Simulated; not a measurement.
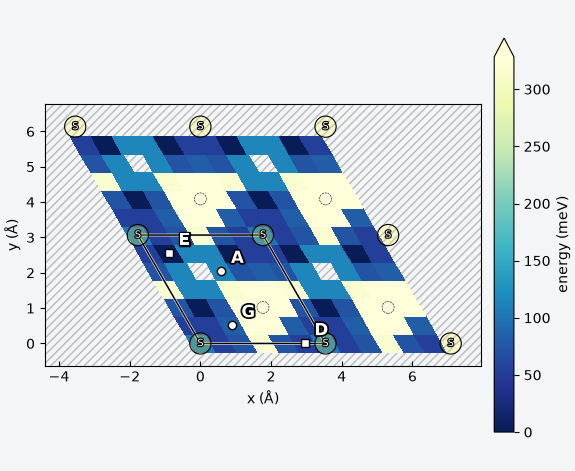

Cl on a two-dimensional sheet of PtS₂ (1T type) (3 atoms of substrate and one adsorbate in a 1 × 1 cell). 
- Cl is moved over the surface cell; relaxed at each place: the height of the adsorbate's atoms; substrate rigid; the origin of the map has the adsorbate above S3.
- Places are given modulo a cell vector. The map is drawn in real space over the plane of the surface.
- The grid has 6 × 6 points; 9 points were computed and 26 follow by symmetry. At 1 point there is no value.
- Energies: meV, counted from the lowest grid point.
- The magnetic moment jumps between some neighbouring points. With one adsorbate in each 1 × 1 cell, its nearest image is 3.5 Å away, so neighbouring adsorbates interact.
- Theory: DFT PBE+D3(BJ), scalar-relativistic, plane waves, PAW. Settings: cutoff 420 eV, k-mesh 9×9×1, gaussian smearing 0.05 eV, spin-polarised.

The picture shows one coloured cell a grid point, labelled circles for the atoms of the top layer and small ones for the second layer, the outline of one cell of the 2 × 2 shown, one colour for all values above the top of the scale, hatched blanks where no value was computed, lettered points.

**Rank the lettered points by energy, lowest first.**

E (0 meV), D (52 meV), G (82 meV), A (114 meV).

PAW datasets: the set soft_1.

Run time: a run of the calculation behind this (4 atoms in its input) took 42 min of wall time on one thread of Arm Neoverse N1. The command was `dft run input.yaml --threads 1 --pin off --max-ram 3072MiB --backend cpu --events-out ev --progress --plain --runs-dir out`. The host was shared, so the time is rough. The program was a development build.
